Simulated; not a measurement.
## BN (P6_3/mmc): phonons and vibrational spectra

Task: relax BN (P6_3/mmc), then find its harmonic phonons.

Main program and level: unnamed code; DFT PBEsol, scalar-relativistic, plane waves, PAW.

**Measured values to reproduce.**

For BN, hexagonal layered, AA' stacking (commercial high-purity powder, 300 K), “Anisotropic thermo-mechanical response of layered hexagonal boron nitride and black phosphorus: application as a simultaneous pressure and temperature sensor” (2023, arxiv:2307.07533) gives, by synchrotron powder XRD, Le Bail: lattice constant a (a at 300 K) 2.5069 ± 0.0002 Å [300 K value from polynomial fit to temperature-dependent data]; lattice constant c (c at 300 K) 6.6706 ± 0.0007 Å [300 K value from linear fit to temperature-dependent data].

“Low frequency Raman spectroscopy of few-atomic-layer thick hBN crystals” (2017, arxiv:1705.01298) reports for BN, hexagonal (hBN), by micro-Raman, 514.5 nm (HPHT-grown single crystal, 300 K): Raman mode (E2g low-frequency interlayer shear mode) 52.5 cm⁻¹; Raman mode (E2g high-frequency in-plane mode) 1366 cm⁻¹.

This is a report of a sequence of runs, with most program output left out.

The database entry behind the starting cell differs from later determinations by our own check (about 0.3 % short, minor phase), so it need not match the best structure at ambient conditions.

### Step 1. The structure

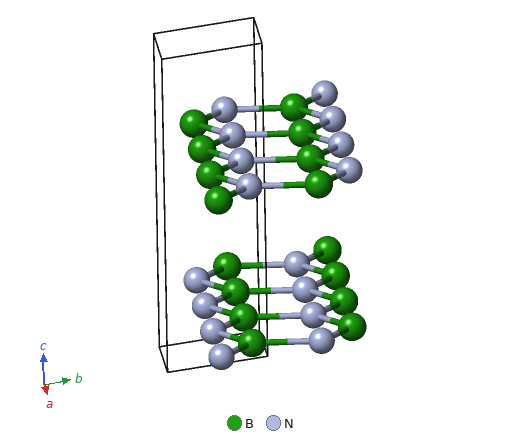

The cell as given, slightly off an axis (boron green, nitrogen light blue). 4×2×1 cells are drawn.

Structure file:

```
B N
1.0
     2.49824    0.00000    0.00000
    -1.24912    2.16354    0.00000
     0.00000    0.00000    6.63570
B N
2 2
Direct
  0.33333 0.66667 0.25000
  0.66667 0.33333 0.75000
  0.33333 0.66667 0.75000
  0.66667 0.33333 0.25000
```

### Step 2. Bringing the structure to rest

Harmonic phonons are second derivatives at a point where the forces vanish, and they are wanted at zero stress, so atoms and cell are relaxed first.

File input.yaml:

```yaml
crystal:
  lattice:
    - [2.49824, 0.0, 0.0]
    - [-1.24912, 2.1635393048, 0.0]
    - [0.0, 0.0, 6.6357]
  atoms:
    - { symbol: B, position: [0.3333333333, 0.6666666667, 0.25] }
    - { symbol: B, position: [0.6666666667, 0.3333333333, 0.75] }
    - { symbol: "N", position: [0.3333333333, 0.6666666667, 0.75] }
    - { symbol: "N", position: [0.6666666667, 0.3333333333, 0.25] }
kpoints:
  mp_grid: { grid: [9, 9, 4] }
hamiltonian:
  xc: pbesol
scf:
  occupations: { method: gaussian, width: 0.02 }
output:
  forces: true
  stress: true
  eigenvalues: true
relax:
  adjacent_minimum: "off"
  f_tol: 0.005
  max_steps: 80
  cell: { stress_tol: 0.05 }
```

The run is started by

```console
$ dft run input.yaml --threads 4 --pin off --max-ram 7168MiB --backend cpu --events-out ev --progress --plain --runs-dir out
```

The job ended after 9.2 s (4 threads of Arm Neoverse N1, shared host; peak memory 0.3 GiB; 25 s of CPU time).

Relaxation path:

| step | energy less that of the first step (eV) | largest force component (eV/Å) | pressure (GPa) | volume (Å³) |
| --- | --- | --- | --- | --- |
| 1 | 0.0000 | 0.0000 | 2.15 | 35.87 |
| 2 | -0.0005 | 0.0000 | 0.65 | 36.68 |
| 3 | 0.0003 | 0.0000 | 0.02 | 36.98 |
| 4* | -0.0054 | 0.0000 | 0.26 | 36.98 |
| 5 | -0.0043 | 0.0000 | 0.00 | 37.40 |
| 6 | -0.0034 | 0.0000 | -0.02 | 37.63 |
| 7* | -0.0066 | 0.0000 | 0.04 | 37.63 |
| 8 | -0.0057 | 0.0000 | 0.02 | 37.88 |
| 9 | -0.0053 | 0.0000 | 0.00 | 37.97 |
| 10* | -0.0068 | 0.0000 | 0.02 | 37.97 |
| 11 | -0.0063 | 0.0000 | 0.00 | 38.11 |
| 12* | -0.0069 | 0.0000 | 0.01 | 38.11 |

Relaxation steps marked * repeat the geometry before them on a plane-wave basis chosen anew for their cell, so energy and pressure can jump there.

Forces are held to the 24 operations that the run works with; a distortion that breaks them can't arise in this run.

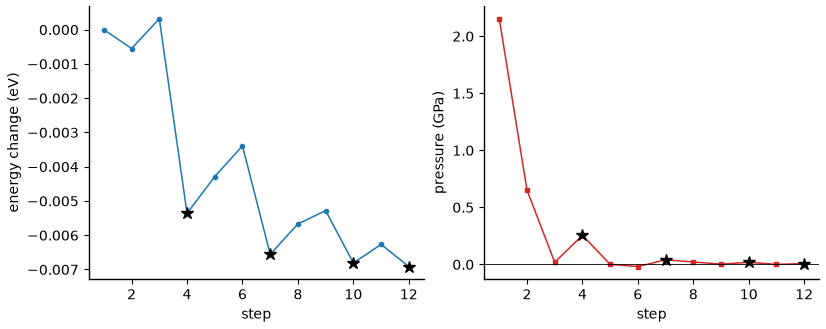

Energy and pressure along the relaxation. Stars mark steps on a basis chosen anew.

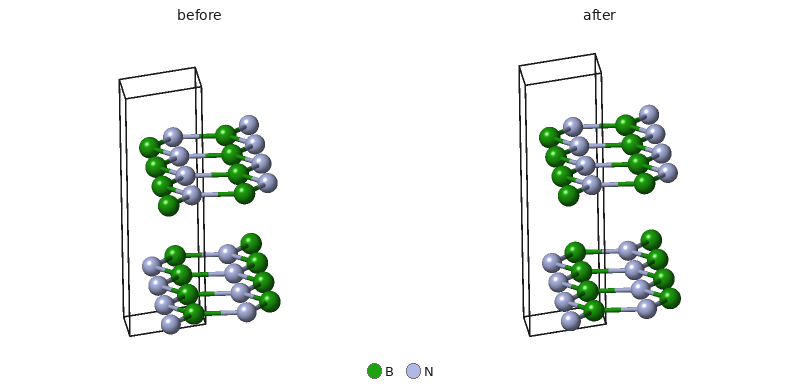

The structure before and after the relaxation, drawn at the same scale.

| conventional cell, symmetrised | before | after | change |
| --- | --- | --- | --- |
| a (Å) | 2.498 | 2.504 | +0.2 % |
| b (Å) | 2.498 | 2.504 | +0.2 % |
| c (Å) | 6.636 | 7.017 | +5.7 % |
| volume (Å³/atom) | 8.97 | 9.53 | +6.3 % |

The relaxed structure:

```cif
data_structure
_symmetry_space_group_name_H-M 'P 1'
_symmetry_Int_Tables_number 1
_cell_length_a 2.5044
_cell_length_b 2.5044
_cell_length_c 7.0167
_cell_angle_alpha 90.000
_cell_angle_beta 90.000
_cell_angle_gamma 120.000
_cell_volume 38.11
loop_
_atom_site_label
_atom_site_type_symbol
_atom_site_fract_x
_atom_site_fract_y
_atom_site_fract_z
_atom_site_occupancy
B1 B 0.33333 0.66667 0.25000 1
B2 B 0.66667 0.33333 0.75000 1
N3 N 0.33333 0.66667 0.75000 1
N4 N 0.66667 0.33333 0.25000 1
```

This step gave:

- pressure: 0.007411 GPa
- gap on the k-mesh: 4.378 eV
- volume per atom: 9.528 Å³
- direct gap on mesh: 4.602 eV

In this step the volume went from 8.97 to 9.53 Å³/atom.

### Step 3. Relaxing to small forces for the phonons

Phonons need a cell at rest on their own settings, so the relaxation is repeated with tight tolerances on forces and stress, using the mesh and the filling of the phonon run that follows.

Edit input.yaml of step 2 so:

```diff
@@ -2,5 +2,5 @@
   lattice:
-    - [2.49824, 0.0, 0.0]
-    - [-1.24912, 2.1635393048, 0.0]
-    - [0.0, 0.0, 6.6357]
+    - [2.5043616585, 0.0, 0.0]
+    - [-1.2521808292, 2.1688408165, 0.0]
+    - [0.0, 0.0, 7.0167132083]
   atoms:
@@ -15,3 +15,3 @@
 scf:
-  occupations: { method: gaussian, width: 0.02 }
+  occupations: { method: fixed }
 output:
@@ -22,4 +22,4 @@
   adjacent_minimum: "off"
-  f_tol: 0.005
-  max_steps: 80
-  cell: { stress_tol: 0.05 }
+  f_tol: 0.001
+  max_steps: 60
+  cell: { stress_tol: 0.01 }
```

Run time: 6.4 s. Hardware: 4 threads; peak memory 0.3 GiB.

The steps of the relaxation:

| step | energy less that of the first step (eV) | largest force component (eV/Å) | pressure (GPa) | volume (Å³) |
| --- | --- | --- | --- | --- |
| 1 | 0.0000 | 0.0000 | 0.01 | 38.11 |
| 2 | 0.0001 | 0.0000 | 0.00 | 38.14 |
| 3 | 0.0002 | 0.0000 | 0.00 | 38.17 |
| 4* | 0.0000 | 0.0000 | 0.01 | 38.17 |
| 5 | 0.0002 | 0.0000 | 0.00 | 38.20 |
| 6* | 0.0001 | 0.0000 | 0.01 | 38.20 |
| 7 | 0.0001 | 0.0000 | 0.00 | 38.22 |
| 8* | 0.0000 | 0.0000 | 0.00 | 38.22 |

Relaxation steps marked * repeat the geometry before them on a plane-wave basis chosen anew for their cell, so energy and pressure can jump there.

The run keeps the 24 symmetry operations that it works with, so distortions that break them were not tested.

| conventional cell, symmetrised | before | after | change |
| --- | --- | --- | --- |
| a (Å) | 2.504 | 2.504 | -0.0 % |
| b (Å) | 2.504 | 2.504 | -0.0 % |
| c (Å) | 7.017 | 7.037 | +0.3 % |
| volume (Å³/atom) | 9.53 | 9.56 | +0.3 % |

Final coordinates:

```xyz
4
Lattice="2.5043 0.0000 0.0000 -1.2522 2.1688 0.0000 0.0000 0.0000 7.0372" Properties=species:S:1:pos:R:3 pbc="T T T"
B     0.0000    1.4459    1.7593
B     1.2522    0.7229    5.2779
N     0.0000    1.4459    5.2779
N     1.2522    0.7229    1.7593
```

This step gave:

```
pressure           : 0.004525 GPa
gap on the k-mesh  : 4.382 eV
volume per atom    : 9.555 Å³
direct gap on mesh : 4.603 eV
```

The forces vanish by symmetry and the pressure is 0.005 GPa, within the tolerances set. The cell now holds 9.56 Å³/atom.

### Step 4. Linear response at the zone centre

The zone centre comes first: it holds the modes that light can see, as far as symmetry allows. The response to a homogeneous field gives the Born charges and the dielectric tensor.

File input.yaml:

```yaml
crystal:
  lattice:
    - [2.5043293992, 0.0, 0.0]
    - [-1.2521646996, 2.1688128792, 0.0]
    - [0.0, 0.0, 7.037183396]
  atoms:
    - { symbol: B, position: [0.3333333333, 0.6666666667, 0.25] }
    - { symbol: B, position: [0.6666666667, 0.3333333333, 0.75] }
    - { symbol: "N", position: [0.3333333333, 0.6666666667, 0.75] }
    - { symbol: "N", position: [0.6666666667, 0.3333333333, 0.25] }
kpoints:
  mp_grid: { grid: [9, 9, 4] }
hamiltonian:
  xc: pbesol
scf:
  occupations: { method: fixed }
output:
  eigenvalues: true
phonons:
  method: dfpt
  dielectric: true
  rigid_motions: translations
```

Elapsed: 24 s, on 4 threads; peak memory 0.47 GiB.

This step gave:

```
sum-rule residual before enforcement                    : 7.95e-5 eV/Å²
miss of the charge sum rule                             : 7.23e-4 e
estimated error of the dielectric tensor                : 0.01523
estimated error of the Born charges                     : 0.01153 e
point group                                             : 6/mmm
highest optical mode at the zone centre (no LO-TO term) : 1362 cm⁻¹
lowest optical zone-centre mode                         : 33.31 cm⁻¹
mean high-frequency dielectric constant                 : 3.904
largest Born charge (third of the trace)                : 2.022 e
mean static dielectric constant                         : 5.121
top of the zone-centre spectrum with the field          : 1590 cm⁻¹
```

Without the LO-TO term. Patterns of degenerate modes are one choice out of their space. Modes at Γ, with each element's share of the kinetic energy:

| mode | frequency (cm⁻¹) | symmetry | B % | N % |
| --- | --- | --- | --- | --- |
| 1 | 0.0 | acoustic | 44 | 56 |
| 2 | 0.0 | acoustic | 44 | 56 |
| 3 | 0.0 | acoustic | 44 | 56 |
| 4 | 33.3 | E2g | 44 | 56 |
| 5 | 33.3 | E2g | 44 | 56 |
| 6 | 62.5 | B1g | 44 | 56 |
| 7 | 754.4 | A2u | 56 | 44 |
| 8 | 793.6 | B1g | 56 | 44 |
| 9 | 1361.8 | E2g | 56 | 44 |
| 10 | 1361.8 | E2g | 56 | 44 |
| 11 | 1362.0 | E1u | 56 | 44 |
| 12 | 1362.0 | E1u | 56 | 44 |

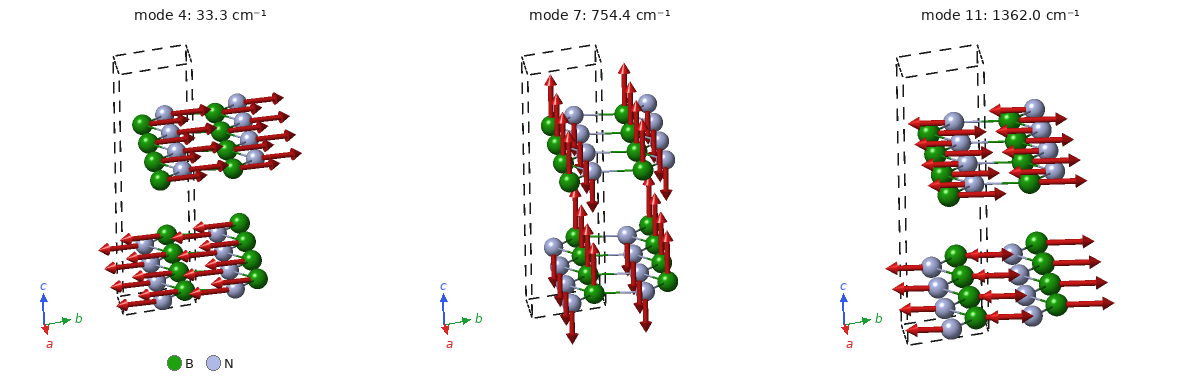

Displacement patterns of modes 4, 7 and 11 at Γ; arrows are exaggerated. 4×2×1 cells are drawn.

Optical modes at the zone centre, without and with the macroscopic field of the longitudinal modes; each column is sorted by frequency, so a row need not hold one and the same mode. Modes with and without the field, by row:

| rank among optical modes | no field (cm⁻¹) | q along (1, 0, 0) (cm⁻¹) | q along (0, 0, 1) (cm⁻¹) |
| --- | --- | --- | --- |
| 1 | 33.3 | 33.3 | 33.3 |
| 2 | 33.3 | 33.3 | 33.3 |
| 3 | 62.5 | 62.5 | 62.5 |
| 4 | 754.4 | 754.4 | 793.6 |
| 5 | 793.6 | 793.6 | 799.6 |
| 6 | 1362 | 1362 | 1362 |
| 7 | 1362 | 1362 | 1362 |
| 8 | 1362 | 1362 | 1362 |
| 9 | 1362 | 1590 | 1362 |

Born charge (rows field, columns displacement) (e), principal values of the symmetric part by kind of site:

| atom | atoms with these values | low | middle | high | mean |
| --- | --- | --- | --- | --- | --- |
| B1 | 2 | 0.64 | 2.71 | 2.71 | 2.02 |
| N3 | 2 | -2.71 | -2.71 | -0.64 | -2.02 |

In full for N3:

```
-2.71  0.00  0.00
 0.00 -2.71  0.00
 0.00  0.00 -0.64
```

High-frequency dielectric tensor:

```
4.61 0.00 0.00
0.00 4.61 0.00
0.00 0.00 2.49
```

Static dielectric tensor (ions relaxed, fixed cell):

```
6.28 0.00 0.00
0.00 6.28 0.00
0.00 0.00 2.80
```

Transverse modes. Infrared lines, with heights relative to the strongest:

| position (cm⁻¹) | lines merged | relative intensity |
| --- | --- | --- |
| 33 | 1 | 0.0 |
| 62 | 1 | 0.0 |
| 754 | 1 | 2.8 |
| 794 | 1 | 0.0 |
| 1362 | 2 | 100 |

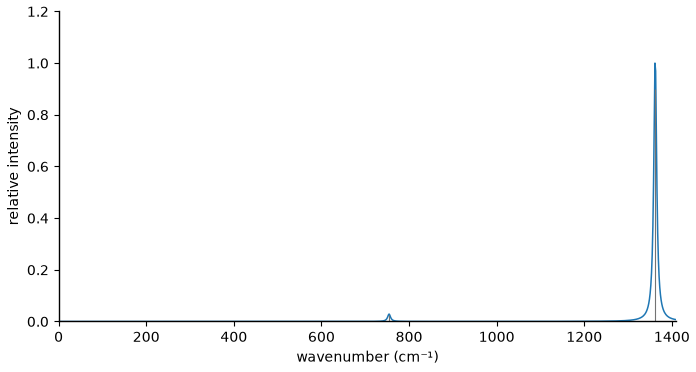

The infrared spectrum, broadened with Lorentzians of width 8 cm⁻¹; bars mark the lines.

Before it was imposed, the acoustic sum rule was missed by 8.0e-5 eV/Å² and the charge sum rule by 7.2e-4 e. Small misses are needed for a sound result but don't prove that mesh and cutoff are converged. The lowest optical mode is real, 33.3 cm⁻¹.

### Step 5. Response at finite wavevector

The mesh has a single point along some directions, so zone-edge points there are not solved. Linear response on a 3×3×1 q mesh gives force constants as far as a supercell of that size would, and the tensors from the zone-centre run are typed in so that the long-range dipole term is interpolated apart.

input.yaml, the sections that differ from step 4:

```yaml
phonons:
  method: dfpt
  qmesh: [3, 3, 1]
  temperatures: { t_max: 1000, t_step: 50 }
  qpath:
    path:
      - [[0.0, 0.0, 0.0], [0.5, 0.0, 0.0], [0.33333333, 0.33333333, 0.0], [0.0, 0.0, 0.0], [0.0, 0.0, 0.5], [0.5, 0.0, 0.5], [0.33333333, 0.33333333, 0.5], [0.0, 0.0, 0.5]]
      - [[0.5, 0.0, 0.5], [0.5, 0.0, 0.0]]
      - [[0.33333333, 0.33333333, 0.5], [0.33333333, 0.33333333, 0.0]]
    npoints: 10
  non_analytic_term:
    high_frequency_dielectric_tensor: [[4.6093, 0.0, 0.0], [0.0, 4.6093, 0.0], [0.0, 0.0, 2.4943]]
    born_effective_charges:
      - { species: B, tensor: [[2.7102, 0.0, 0.0], [0.0, 2.7102, 0.0], [0.0, 0.0, 0.6444]] }
      - { species: B, tensor: [[2.7102, 0.0, 0.0], [0.0, 2.7102, 0.0], [0.0, 0.0, 0.6444]] }
      - { species: "N", tensor: [[-2.7102, 0.0, 0.0], [0.0, -2.7102, 0.0], [0.0, 0.0, -0.6444]] }
      - { species: "N", tensor: [[-2.7102, 0.0, 0.0], [0.0, -2.7102, 0.0], [0.0, 0.0, -0.6444]] }
    source: "zone-centre run at this cell"
# crystal, kpoints, hamiltonian, scf, output: as in step 4
```

Wall time 25 s (4 threads); peak memory 0.49 GiB.

This step gave:

```yaml
sum_rule_residual_before_enforcement: 8.82e-5 eV/Å²
lowest_mode_on_the_q_mesh_acoustic_modes_at_gamma_apart: 33.31 cm⁻¹
highest_frequency_at_a_solved_wavevector_no_lo_to_term_at_gamma: 1449 cm⁻¹
```

Frequencies (cm⁻¹) solved at each irreducible wavevector; negative means imaginary. Frequencies by wavevector, by row:

| q in reciprocal lattice units | star | mode 1 | mode 2 | mode 3 | mode 4 | mode 10 | mode 11 | mode 12 |
| --- | --- | --- | --- | --- | --- | --- | --- | --- |
| 0 0 0 | 1 | 0 | 0 | 0 | 33.3 | 1362 | 1362 | 1362 |
| 0 0.3333 0 | 6 | 198.6 | 201.8 | 480.1 | 481.6 | 1284 | 1422 | 1449 |
| 0.3333 0.3333 0 | 2 | 311.7 | 311.7 | 583.4 | 583.4 | 1184 | 1276 | 1278 |

Symmetry leaves 3 wavevectors to solve. The lowest mode among them, the acoustic zeros apart, lies at Γ and is real, 33.3 cm⁻¹.

### Step 6. Results

```json
{"space group after relaxation (within 0.01 Å)": "P6_3/mmc", "volume per atom": "9.56 Å³", "gap on the k-mesh": "4.38 eV", "highest optical mode at the zone centre (no LO-TO term)": "1362 cm⁻¹", "top of the zone-centre spectrum with the field": "1590 cm⁻¹", "lowest optical zone-centre mode": "33.3 cm⁻¹", "mean high-frequency dielectric constant": "3.90", "mean static dielectric constant": "5.12", "largest Born charge (third of the trace)": "2.02 e", "lowest mode on the q mesh (acoustic modes at Γ apart)": "33.3 cm⁻¹", "imaginary modes on the 3×3×1 q mesh": "none"}
```

In words: The structure is a minimum as far as tested: no mode is imaginary at the 3 irreducible wavevectors of the 3×3×1 mesh, and the softest away from the acoustic zeros lies at 33 cm⁻¹. Without the field, the optical modes at Γ span 33 to 1362 cm⁻¹. With the macroscopic field of the longitudinal modes the top of the zone-centre spectrum lies at 1590 cm⁻¹, against 1362 cm⁻¹ without it. Lattice motion raises the mean dielectric constant from 3.904 to 5.121. The strongest infrared line is at 1362 cm⁻¹. The q mesh is too sparse to interpolate, so only the solved wavevectors are given. The program warns that the interpolation holds no quadrupole term, so branches close to Γ can be off in this crystal. These are harmonic frequencies at zero temperature: anharmonic shifts, linewidths and thermal expansion are left out.

Calculation against experiment:

```
                                        quantity  measured     PBEsol, PAW
                          lattice constant a (Å)    2.5069  2.504 (-0.1 %)
                          lattice constant c (Å)    6.6706  7.037 (+5.5 %)
          Raman mode, E2g low-frequency … (cm⁻¹)      52.5    33 (-36.6 %)
Raman mode, E2g high-frequency in-plane … (cm⁻¹)      1366   1362 (-0.3 %)
```

Measured values from arxiv:2307.07533 (2023) and arxiv:1705.01298 (2017).

Verdict: The lattice constant a is off by -0.1 %: good agreement. The lattice constant c is off by +5.5 %: a clear miss. The Raman mode is off by -36.6 %: a clear miss. The Raman mode is off by -0.3 %: good agreement. The grades are ours: good and fair within 0.7 and 1.5 % for the lattice constant a, 0.8 and 2 % for the lattice constant c and 3 and 7 % for the Raman mode. For lattice constants and Raman mode the calculation has a static lattice, without zero-point motion or thermal expansion (measured at up to 300 K).

[Logs are printed without paths, hosts, clocks, repeated set-up lines and the standing remarks that a program may print on its own settings, such as how far it seeks lower states.]

[Hosts, paths, dates, database ids (printed as entryN), source tags and the programs' standing remarks are cut or masked in the printed files.]
